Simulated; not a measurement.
# How CaF₂ expands on heating

Fluorite (CaF₂, space group Fm3̄m, No. 225); a = 5.440 Å. Computed with r²SCAN phonons in the quasi-harmonic approximation.

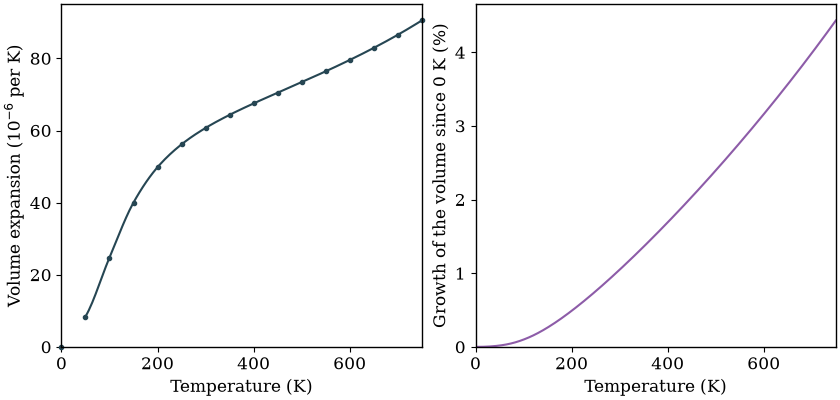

At 300 K the volume grows by 60.7 × 10⁻⁶ per kelvin, which is 20.2 × 10⁻⁶ for a length. From 0 to 750 K the volume grows by 4.43 % in all. The quasi-harmonic approximation behind this lets the phonons depend on the volume and on nothing else, which fails near melting.

Wall times in the study that this comes from, which may hold more runs than are used here (unnamed code, r2SCAN, CaF2, 3 atoms), all on 1 × NVIDIA GB200 (shared by up to 2 runs) with 18 threads of Arm Neoverse V2, shared host:

| run | k-mesh | cutoff | q-mesh | runs | wall time |
| --- | --- | --- | --- | --- | --- |
| SCF | 6×6×6 | 500 eV | – | 1 | 1.1 s |
| cell relaxation | 8×8×8 | 500 eV | – | 2 | 2.7 to 3.2 s each |
| DFPT phonons and thermal expansion | 8×8×8 | 580 eV | 4×4×4 | 1 | 6.9 min |
